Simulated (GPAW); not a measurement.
# A resonance of the P K edge of P (Cmce) against bond length

The cell was scaled uniformly, with the atoms at fixed fractional places, and the P K spectrum of atom 1 (2 P at 2.22 Å and 1 P at 2.24 Å (distorted pyramidal, site symmetry m) at V × 1) was computed each time (GPAW, PBE, excited-electron core hole (neutral cell), 8-atom cell with 5.5 Å between holes, 4×4×4 k points, dipole transitions, Gaussian full width 0.9 eV up to 4 eV, rising linearly to 3.5 eV at 25 eV). One of the maxima over 12 eV that can be followed through the series is drawn at random; its energy counts from each run's own zero, the lowest empty level, and is refined by a parabola through three grid points.

| volume | nearest distance R (Å) | maximum (eV) |
| --- | --- | --- |
| V × 0.91 | 2.156 | 17.48 |
| V × 1 | 2.225 | 16.34 |
| V × 1.03 | 2.247 | 16.01 |
| V × 1.09 | 2.289 | ? |

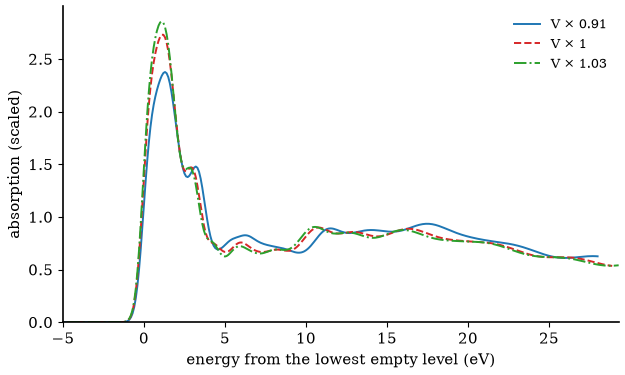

The spectra of the runs whose value is given.

**Question.** A scattering resonance should follow E = a + b/R². Fit this to the given rows and predict the maximum at V × 1.09.

With x = 1/R²: 0.21513, 0.20199 and 0.19806 Å⁻², mean 0.20506; the mean of E is 16.610 eV. Σ(x − x̄)(E − Ē) = 0.01379 and Σ(x − x̄)² = 0.0001598, so b = 86.3 eV Å² and a = 16.610 − 86.3 × 0.20506 = -1.08 eV. The line passes the given rows within 0.01 eV. At R = 2.289 Å, x = 0.19086 and E = 15.38 eV. The run gives 15.44 eV: the extrapolation misses by -0.06 eV, against a total move of 2.04 eV over the series. The offset a shouldn't be read as the rule's energy origin: the zero itself moves with volume. Over so small a range of R any smooth trend fits this form. The unit cell's mesh shows no gap over 0.35 eV. That is right for a metallic compound; for a small-gap or correlated insulator it would be the fault of the functional or of the assumed magnetic order, and the hole would be screened too well. The holes are only 5.5 Å apart, so the shape is probably not converged with cell size; no larger cell was run here.

Measured cost of this study's runs, whether or not they are used above (GPAW, PBE, P, cutoff 430 eV), all on 2 MPI ranks of Arm Neoverse V1, shared host:

| run | atoms | k-mesh | spectrum's k-mesh | empty bands | core hole | wall time |
| --- | --- | --- | --- | --- | --- | --- |
| SCF | 4 | 8×8×6 | – | – | – | 41 s |
| core-level spectrum | 8 | 3×3×3 | 4×4×4 | 94 | XCH | 2.9 min |
| core-level spectrum | 8 | 3×3×3 | 4×4×4 | 85 | XCH | 2.5 min |
| core-level spectrum | 8 | 3×3×3 | 4×4×4 | 96 | XCH | 2.9 min |
| core-level spectrum | 8 | 3×3×3 | 4×4×4 | 102 | XCH | 3.2 min |

[Hosts, paths, dates, database ids (printed as entryN), source tags and the programs' standing remarks are cut or masked in the printed files.]

[Lists of maxima count a maximum above −3 eV only where it reaches 4 % of the highest in the window and stands out from its surroundings by 2 % of it (1.5 % where it reaches 55 %); shoulders and weaker maxima are passed over, and of the rest the first, up to two pre-edge ones and the few strongest are named.]
